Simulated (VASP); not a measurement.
# Lanthanum with and without spin-orbit coupling, part 2 of 4

Aim: run bands, DOS and a relaxation of Lanthanum twice, without and with spin-orbit coupling. All runs use PBE. Left out of this account: 1 further run (fields: a reference on another mesh). The start is a cell from a database of measured crystal structures.

VASP 6.6.1, plane waves and PAW; the level of theory is named at each step.

Still holding for the runs below: The k-mesh is coarse for a metal.

So far. Step 2 (Bands along the symmetry lines (PBE)): There is no gap at this level.

**3. Band structure (PBE + SOC)**

This step: PBE, spin-orbit coupling; plane waves and PAW (La) (VASP 6.6.1).

The mesh alone shows little of the dispersion and can miss band extrema, so KPOINTS_OPT adds a path through the symmetry points after the self-consistent cycle. Spin-orbit coupling needs spinors and the noncollinear program, where each band holds one electron.

Contents of INCAR:

```
SYSTEM = La
PREC = Accurate
ENCUT = 400
EDIFF = 1E-06
NELM = 100
ISMEAR = -1
SIGMA = 0.05
LREAL = .FALSE.
ALGO = Normal
GGA = PE
LNONCOLLINEAR = .TRUE.
MAGMOM = 0 0 0 0 0 0 0 0 0 0 0 0
NBANDS = 56
GGA_COMPAT = .FALSE.
LASPH = .TRUE.
LSORBIT = .TRUE.
LMAXMIX = 6
LORBIT = 11
LWAVE = .FALSE.
LCHARG = .FALSE.
KPAR = 4
```

Contents of POSCAR:

```
La
1.0
    3.7700000000      0.0000000000      0.0000000000
   -1.8850000000      3.2649157723      0.0000000000
    0.0000000000      0.0000000000     12.1590000000
La
4
Direct
    0.0000000000      0.0000000000      0.0000000000
    0.0000000000      0.0000000000      0.5000000000
    0.3333333333      0.6666666667      0.7500000000
    0.6666666667      0.3333333333      0.2500000000
```

Contents of KPOINTS:

```
Automatic mesh
0
Gamma
8 8 3
0 0 0
```

Contents of KPOINTS_OPT:

```
Line mode
16
Line-mode
Reciprocal
  0.00000000   0.00000000   0.00000000 GAMMA
  0.50000000   0.00000000   0.00000000 M

  0.50000000   0.00000000   0.00000000 M
  0.33333333   0.33333333   0.00000000 K

  0.33333333   0.33333333   0.00000000 K
  0.00000000   0.00000000   0.00000000 GAMMA

  0.00000000   0.00000000   0.00000000 GAMMA
  0.00000000   0.00000000   0.50000000 A

  0.00000000   0.00000000   0.50000000 A
  0.50000000   0.00000000   0.50000000 L

  0.50000000   0.00000000   0.50000000 L
  0.33333333   0.33333333   0.50000000 H

  0.33333333   0.33333333   0.50000000 H
  0.00000000   0.00000000   0.50000000 A

  0.50000000   0.00000000   0.50000000 L
  0.50000000   0.00000000   0.00000000 M

  0.33333333   0.33333333   0.00000000 K
  0.33333333   0.33333333   0.50000000 H
```

PAW data sets: La (PBE family, release 64).

Started as:

```sh
> mpirun -np 4 vasp_ncl
```

The program printed:

```text
[... set-up lines as in an earlier step ...]
 entering main loop
       N       E                     dE             d eps       ncg     rms          rms(c)
DAV:   1     0.585397628759E+03    0.58540E+03   -0.12099E+04  2256   0.172E+03
DAV:   2     0.134821822166E+03   -0.45058E+03   -0.43813E+03  3248   0.435E+02
DAV:   3     0.183807011697E+01   -0.13298E+03   -0.13041E+03  3728   0.290E+02
DAV:   4    -0.166905011205E+02   -0.18529E+02   -0.18032E+02  4120   0.118E+02
DAV:   5    -0.198602622846E+02   -0.31698E+01   -0.30545E+01  4472   0.476E+01    0.552E+00
DAV:   6    -0.205663106135E+02   -0.70605E+00   -0.67871E+00  4472   0.231E+01    0.257E+00
DAV:   7    -0.207182453488E+02   -0.15193E+00   -0.14242E+00  4480   0.129E+01    0.845E-01
DAV:   8    -0.207503177720E+02   -0.32072E-01   -0.31252E-01  4480   0.488E+00    0.304E-01
DAV:   9    -0.207574875281E+02   -0.71698E-02   -0.72880E-02  4464   0.304E+00    0.182E-01
DAV:  10    -0.207592496647E+02   -0.17621E-02   -0.18942E-02  4480   0.118E+00    0.107E-01
DAV:  11    -0.207597273942E+02   -0.47773E-03   -0.47054E-03  4448   0.725E-01    0.824E-02
DAV:  12    -0.207599242190E+02   -0.19682E-03   -0.14500E-03  4144   0.342E-01    0.207E-02
DAV:  13    -0.207599582984E+02   -0.34079E-04   -0.40589E-04  4216   0.198E-01    0.636E-03
DAV:  14    -0.207599665962E+02   -0.82978E-05   -0.11191E-04  3256   0.888E-02    0.585E-03
DAV:  15    -0.207599713727E+02   -0.47764E-05   -0.36182E-05  2872   0.543E-02    0.152E-03
DAV:  16    -0.207599719584E+02   -0.58575E-06   -0.10448E-05  2608   0.323E-02    0.368E-04
DAV:  17    -0.207599720743E+02   -0.11582E-06   -0.32281E-06  2496   0.185E-02
   1 F= -.20759972E+02 E0= -.20734517E+02  d E =-.509094E-01  mag=     0.0000    -0.0000     0.0000
 Start KPOINTS_OPT (optional k-point list driver)
k-point batch [1-20\144]
       N       E                     dE             ncg
DAV:   1     0.584830876536E+04   -0.77226E+04     2240
DAV:   2    -0.309877742553E+04   -0.89471E+04     3240
DAV:   3    -0.604240594510E+04   -0.29436E+04     3776
DAV:   4    -0.646506704703E+04   -0.42266E+03     4128
DAV:   5    -0.652633007455E+04   -0.61263E+02     4472
DAV:   6    -0.653924938298E+04   -0.12919E+02     4480
DAV:   7    -0.654220145851E+04   -0.29521E+01     4480
DAV:   8    -0.654296439372E+04   -0.76294E+00     4480
DAV:   9    -0.654317532756E+04   -0.21093E+00     4480
DAV:  10    -0.654323736032E+04   -0.62033E-01     4480
DAV:  11    -0.654325597176E+04   -0.18611E-01     4480
DAV:  12    -0.654326178670E+04   -0.58149E-02     4464
DAV:  13    -0.654326364961E+04   -0.18629E-02     4016
DAV:  14    -0.654326426696E+04   -0.61735E-03     2888
DAV:  15    -0.654326447730E+04   -0.21033E-03     2576
DAV:  16    -0.654326455152E+04   -0.74225E-04     2520
DAV:  17    -0.654326457850E+04   -0.26979E-04     2416
DAV:  18    -0.654326458859E+04   -0.10090E-04     2360
DAV:  19    -0.654326459237E+04   -0.37782E-05     2048
DAV:  20    -0.654326459384E+04   -0.14664E-05     1824
DAV:  21    -0.654326459453E+04   -0.69633E-06     1768
[...]
k-point batch [141-144\144]
       N       E                     dE             ncg
DAV:   1     0.223197912234E+05   -0.44377E+04      448
DAV:   2     0.205114012937E+05   -0.18084E+04      664
DAV:   3     0.200661516734E+05   -0.44525E+03      704
DAV:   4     0.199957678963E+05   -0.70384E+02      864
DAV:   5     0.199823655284E+05   -0.13402E+02      888
DAV:   6     0.199785191350E+05   -0.38464E+01      896
DAV:   7     0.199775354427E+05   -0.98369E+00      888
DAV:   8     0.199773196007E+05   -0.21584E+00      896
DAV:   9     0.199772712400E+05   -0.48361E-01      896
DAV:  10     0.199772606635E+05   -0.10577E-01      872
DAV:  11     0.199772582324E+05   -0.24311E-02      872
DAV:  12     0.199772577030E+05   -0.52941E-03      768
DAV:  13     0.199772575907E+05   -0.11220E-03      592
DAV:  14     0.199772575689E+05   -0.21842E-04      592
DAV:  15     0.199772575653E+05   -0.35675E-05      568
DAV:  16     0.199772575651E+05   -0.27060E-06      464
```

The job ended after 24 min (4 MPI ranks of AMD EPYC 7R43, shared host; peak memory 2.6 GiB).

Parts of OUTCAR (step 3):

```text
 Found     20 irreducible k-points:

   k-points           NKPTS =     20   k-points in BZ     NKDIM =     20   number of bands    NBANDS=     56

   NELECT =      44.0000    total number of electrons

 E-fermi :   7.8037

 k-point     1 :       0.0000    0.0000    0.0000
  band No.  band energies     occupation
    ...
     36       5.9190      1.00000
     37       5.9244      1.00000
     38       5.9244      1.00000
     39       6.0603      1.00000
     40       6.0603      1.00000
     41       8.2923      0.00006
     42       8.2923      0.00006
     43       8.4123      0.00001
     44       8.4123      0.00001
     45       8.9884      0.00000
    ...

 k-point     2 :       0.1250    0.0000    0.0000
  band No.  band energies     occupation
    ...
     36       6.2632      1.00000
     37       6.2755      1.00000
     38       6.2755      1.00000
     39       6.4260      1.00000
     40       6.4260      1.00000
     41       7.8838      0.16785
     42       7.8838      0.16785
     43       8.1376      0.00126
     44       8.1376      0.00126
     45       8.3461      0.00002
    ...

  Total       -0.2017712     -0.2017712     -0.2473173      0.0000000      0.0000000     -0.0000000
  in kB       -2.1600241     -2.1600241     -2.6476095      0.0000000      0.0000000     -0.0000000
  external PRESSURE =      -2.3225525 kB  Pullay stress =       0.0000000 kB

 POSITION                                       TOTAL-FORCE (eV/Angst)
 -----------------------------------------------------------------------------------
      0.00000      0.00000      0.00000        -0.000000     -0.000000      0.000000
      0.00000      0.00000      6.07950        -0.000000     -0.000000      0.000000
     -0.00000      2.17661      9.11925        -0.000000      0.000000      0.000000
      1.88500      1.08831      3.03975         0.000000     -0.000000     -0.000000
 -----------------------------------------------------------------------------------
    total drift:                               -0.000000      0.000000      0.000000

  FREE ENERGIE OF THE ION-ELECTRON SYSTEM (eV)
  ---------------------------------------------------
  free  energy   TOTEN  =       -20.7599720743 eV

  energy  without entropy=      -20.7090626243  energy(sigma->0) =      -20.73451735

 Spin-Orbit-Coupling matrix elements
 Ion:    1  E_soc:     -0.5972991
 Ion:    2  E_soc:     -0.5972991
 Ion:    3  E_soc:     -0.5998161
 Ion:    4  E_soc:     -0.5998161

 total charge
# of ion       s       p       d       f       tot
--------------------------------------------------
    1        2.065   5.555   0.885   0.086   8.590
    2        2.065   5.555   0.885   0.086   8.590
    3        2.067   5.561   0.878   0.078   8.584
    4        2.067   5.561   0.878   0.078   8.584
--------------------------------------------------
tot          8.264  22.231   3.527   0.327  34.349

 magnetization (x)
# of ion       s       p       d       f       tot
--------------------------------------------------
    1        0.000   0.000   0.000   0.000   0.000
    2       -0.000   0.000   0.000  -0.000  -0.000
    3       -0.000   0.000   0.000   0.000   0.000
    4        0.000  -0.000  -0.000  -0.000  -0.000
--------------------------------------------------
tot          0.000  -0.000   0.000   0.000  -0.000

 magnetization (y)
# of ion       s       p       d       f       tot
--------------------------------------------------
    1        0.000   0.000   0.000   0.000   0.000
    2        0.000   0.000   0.000  -0.000  -0.000
    3       -0.000   0.000   0.000   0.000   0.000
    4       -0.000   0.000   0.000   0.000   0.000
--------------------------------------------------
tot         -0.000   0.000   0.000   0.000   0.000

 magnetization (z)
# of ion       s       p       d       f       tot
--------------------------------------------------
    1        0.000   0.000  -0.000  -0.000  -0.000
    2        0.000  -0.000  -0.000   0.000  -0.000
    3        0.000   0.000   0.000   0.000   0.000
    4        0.000   0.000   0.000   0.000   0.000
--------------------------------------------------
tot          0.000   0.000  -0.000  -0.000  -0.000

[... 8 parts as in an earlier step ...]

[... 5 further parts left out ...]
```

This step gave:

```
bands                   : 56
free energy (TOTEN)     : -20.76 eV
energy at zero smearing : -20.73 eV
Fermi energy            : 7.804 eV
pressure                : -0.2323 GPa
```

On-site spin-orbit energy by atom:

```
atom  on-site spin-orbit energy (eV)
 La1                          -0.597
 La2                          -0.597
 La3                          -0.600
 La4                          -0.600
```

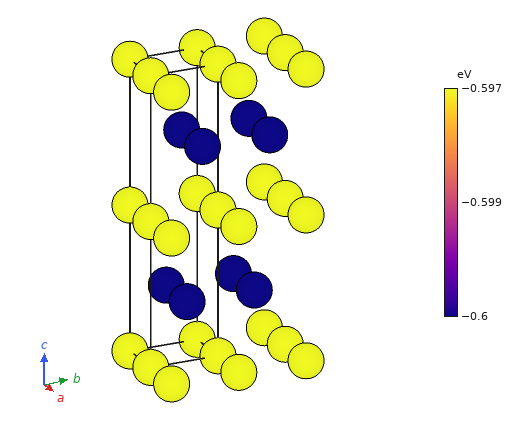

Atoms coloured by on-site spin-orbit energy. 2×2×1 cells are drawn. Some periodic images of atoms are drawn too.

Electronic bands along the path, in eV, zero at the Fermi level; # counts the bands kept:

| point | #9 | #10 | #11 | #12 | #13 | #14 | #15 | #16 |
| --- | --- | --- | --- | --- | --- | --- | --- | --- |
| Γ | 0.49 | 0.49 | 0.61 | 0.61 | 1.18 | 1.19 | 1.24 | 1.24 |
| M | -0.67 | -0.67 | -0.30 | -0.30 | -0.21 | -0.21 | 0.42 | 0.42 |
| K | -0.50 | -0.50 | -0.01 | -0.01 | 0.14 | 0.14 | 0.18 | 0.18 |
| Γ | 0.49 | 0.49 | 0.61 | 0.61 | 1.18 | 1.18 | 1.24 | 1.24 |
| A | 0.78 | 0.78 | 0.78 | 0.78 | 1.21 | 1.21 | 1.21 | 1.21 |
| L | -1.06 | -1.06 | -1.06 | -1.06 | 0.63 | 0.63 | 0.63 | 0.63 |
| H | -0.11 | -0.11 | -0.08 | -0.08 | 0.00 | 0.00 | 0.05 | 0.05 |
| A | 0.78 | 0.78 | 0.78 | 0.78 | 1.21 | 1.21 | 1.21 | 1.21 |
| jump to L | -1.06 | -1.06 | -1.06 | -1.06 | 0.63 | 0.63 | 0.63 | 0.63 |
| M | -0.67 | -0.67 | -0.30 | -0.30 | -0.21 | -0.21 | 0.42 | 0.42 |
| jump to K | -0.50 | -0.50 | -0.01 | -0.01 | 0.14 | 0.14 | 0.18 | 0.18 |
| H | -0.11 | -0.11 | -0.08 | -0.08 | 0.00 | 0.00 | 0.05 | 0.05 |

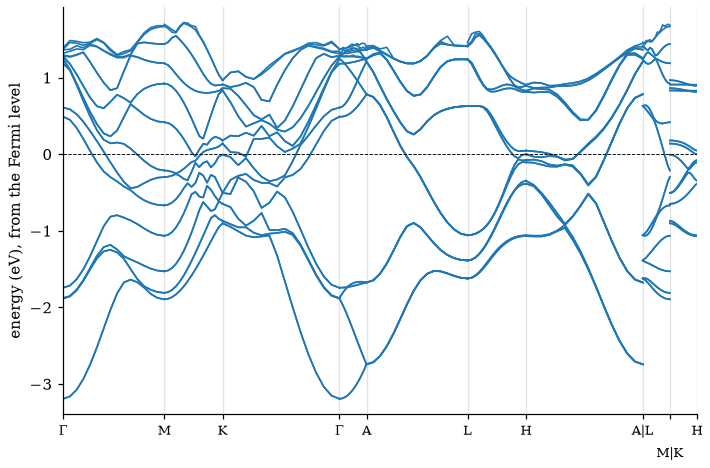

Electronic bands along the path.

There is no gap at this level. Without the coupling there was no gap either. The run took 3.4 times the core time, with 56 spinor bands against 36.

**4. Total and projected DOS (PBE)**

This step: PBE; plane waves and PAW (La) (VASP 6.6.1).

Here the states are counted by energy and projected on the atoms.

Contents of INCAR:

```
SYSTEM = La
PREC = Accurate
ENCUT = 400
EDIFF = 1E-06
NELM = 100
ISMEAR = -5
SIGMA = 0.05
LREAL = .FALSE.
ALGO = Normal
GGA = PE
NBANDS = 36
LASPH = .TRUE.
LORBIT = 11
LWAVE = .FALSE.
LCHARG = .FALSE.
KPAR = 4
NEDOS = 2001
```

POSCAR is that of step 3.

KPOINTS is that of step 3.

Started as:

```sh
> mpirun -np 4 vasp_std
```

The program printed:

```text
[... set-up lines as in an earlier step ...]
 entering main loop
       N       E                     dE             d eps       ncg     rms          rms(c)
DAV:   1     0.543009826202E+03    0.54301E+03   -0.12025E+04  1440   0.133E+03
DAV:   2     0.905018798089E+02   -0.45251E+03   -0.43796E+03  1952   0.323E+02
DAV:   3    -0.675074116157E+01   -0.97253E+02   -0.94061E+02  2232   0.170E+02
DAV:   4    -0.175507306303E+02   -0.10800E+02   -0.10361E+02  2728   0.618E+01
DAV:   5    -0.191954953315E+02   -0.16448E+01   -0.16136E+01  2872   0.260E+01    0.514E+00
DAV:   6    -0.194623008316E+02   -0.26681E+00   -0.28422E+00  2872   0.113E+01    0.253E+00
DAV:   7    -0.195254549991E+02   -0.63154E-01   -0.61355E-01  2856   0.567E+00    0.643E-01
DAV:   8    -0.195410945636E+02   -0.15640E-01   -0.13182E-01  2872   0.233E+00    0.146E-01
DAV:   9    -0.195442031662E+02   -0.31086E-02   -0.30196E-02  2880   0.120E+00    0.907E-02
DAV:  10    -0.195450051665E+02   -0.80200E-03   -0.76958E-03  2856   0.592E-01    0.275E-02
DAV:  11    -0.195451944479E+02   -0.18928E-03   -0.20426E-03  2824   0.287E-01    0.333E-02
DAV:  12    -0.195452568440E+02   -0.62396E-04   -0.57207E-04  2800   0.147E-01    0.168E-02
DAV:  13    -0.195452773776E+02   -0.20534E-04   -0.17149E-04  2784   0.800E-02    0.482E-03
DAV:  14    -0.195452824260E+02   -0.50485E-05   -0.51640E-05  2248   0.409E-02    0.764E-04
DAV:  15    -0.195452842466E+02   -0.18206E-05   -0.15626E-05  1992   0.254E-02    0.988E-04
DAV:  16    -0.195452852442E+02   -0.99761E-06   -0.49752E-06  1920   0.138E-02
   1 F= -.19545285E+02 E0= -.19545285E+02  d E =0.000000E+00
 -----------------------------------------------------------------------------
|                                                                             |
|           W    W    AA    RRRRR   N    N  II  N    N   GGGG   !!!           |
|           W    W   A  A   R    R  NN   N  II  NN   N  G    G  !!!           |
|           W    W  A    A  R    R  N N  N  II  N N  N  G       !!!           |
|           W WW W  AAAAAA  RRRRR   N  N N  II  N  N N  G  GGG   !            |
|           WW  WW  A    A  R   R   N   NN  II  N   NN  G    G                |
|           W    W  A    A  R    R  N    N  II  N    N   GGGG   !!!           |
|                                                                             |
|     Tetrahedron method does not include variations of the Fermi             |
|     occupations, so forces and stress will be inaccurate. We suggest        |
|     using a different smearing scheme ISMEAR = 1 or 2 for metals in         |
|     relaxations.                                                            |
|                                                                             |
 -----------------------------------------------------------------------------
```

It took 56 s on 4 MPI ranks; peak memory 0.9 GiB; 3.6 min of CPU time.

Parts of OUTCAR (step 4):

```text
 Found     20 irreducible k-points:

   NELECT =      44.0000    total number of electrons

 E-fermi :   7.8471

 k-point     1 :       0.0000    0.0000    0.0000
  band No.  band energies     occupation
    ...
     16      -8.0826      2.00000
     17       4.6115      2.00000
     18       5.9204      2.00000
     19       5.9208      2.00000
     20       6.0621      2.00000
     21       8.2929      0.00000
     22       8.4164      0.00000
     23       9.0500      0.00000
     24       9.0500      0.00000
     25       9.0577      0.00000
    ...

 k-point     2 :       0.1250    0.0000    0.0000
  band No.  band energies     occupation
    ...
     17       5.0065      2.00000
     18       6.2647      2.00000
     19       6.2723      2.00000
     20       6.4284      2.00000
     21       7.8856      0.80206
     22       8.1419     -0.10108
     23       8.3487      0.00000
     24       8.3990      0.00000
     25       8.5823      0.00000
     26       9.0447      0.00000
    ...

  Total       -0.0991246     -0.0991246     -0.2434396      0.0000000      0.0000000     -0.0000000
  in kB       -1.0611595     -1.0611595     -2.6060970      0.0000000      0.0000000     -0.0000000
  external PRESSURE =      -1.5761386 kB  Pullay stress =       0.0000000 kB

 POSITION                                       TOTAL-FORCE (eV/Angst)
 -----------------------------------------------------------------------------------
      0.00000      0.00000      0.00000        -0.000000      0.000000     -0.000000
      0.00000      0.00000      6.07950         0.000000      0.000000     -0.000000
     -0.00000      2.17661      9.11925         0.000000      0.000000      0.000000
      1.88500      1.08831      3.03975        -0.000000      0.000000     -0.000000
 -----------------------------------------------------------------------------------
    total drift:                               -0.000000     -0.000000      0.000000

  FREE ENERGIE OF THE ION-ELECTRON SYSTEM (eV)
  ---------------------------------------------------
  free  energy   TOTEN  =       -19.5452852442 eV

  energy  without entropy=      -19.5452852442  energy(sigma->0) =      -19.54528524

 total charge
# of ion       s       p       d       f       tot
--------------------------------------------------
    1        2.066   5.554   0.886   0.085   8.590
    2        2.066   5.554   0.886   0.085   8.590
    3        2.067   5.561   0.877   0.078   8.583
    4        2.067   5.561   0.877   0.078   8.583
--------------------------------------------------
tot          8.265  22.230   3.526   0.325  34.346

[... 9 parts as in an earlier step ...]

[... 5 further parts left out ...]
```

With tetrahedra the forces and stress of a metal are not exact derivatives of the energy.

Numbers from this step:

- SCF cycles: 16
- bands: 36
- free energy (TOTEN): -19.55 eV
- Fermi energy: 7.847 eV
- pressure: -0.1576 GPa
- DOS at the Fermi level: 7.848 states/eV/cell

The density of states has structure finer than the step of the table below, so its rows give means over 1 eV, whole bins alone (the curve runs from -12.0 to 0.925 eV). Peaks (eV: height): total -1.2: 8.80, -0.8: 8.41, 0.1: 10.6, 0.6: 10.8, 0.9: 9.54; La d -1.2: 2.62, -0.8: 2.75, 0.1: 3.40, 0.6: 3.19, 0.9: 2.46; La f 0.6: 2.23.

States under -12.0 eV and over 0.9 eV are left out. Table of density of states by energy, zero at the Fermi level; means over each step; values in states/eV/cell:

```
energy (eV)  total     La d    La f
         -4      0        0       0
         -3  0.163  0.00107       0
         -2   1.92    0.356  0.0110
         -1   7.20     2.23   0.164
          0   6.42     2.14   0.646
```

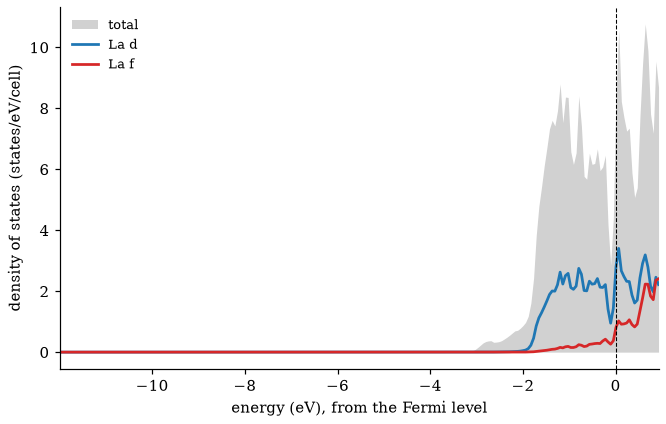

Density of states against energy.

Of the states within 0.3 eV of the Fermi level, the largest shares in the PAW spheres are La d 33 % and La f 10 %. The rest lies in smaller channels or between the spheres.

(Part 2 of 4 ends here.)

[Lines on the potential files, build, host, timing and source positions are cut from VASP's logs without a mark.]

[Logs are printed without paths, hosts, clocks, repeated set-up lines and the standing remarks that a program may print on its own settings, such as how far it seeks lower states.]

[Hosts, paths, dates, database ids (printed as entryN), source tags and the programs' standing remarks are cut or masked in the printed files.]

[A measured line is paired with the nearest computed mode of its activity, which favours agreement.]

[In band tables of VASP the shares of atoms and orbitals are scaled to a sum of 1 inside the atoms' spheres.]
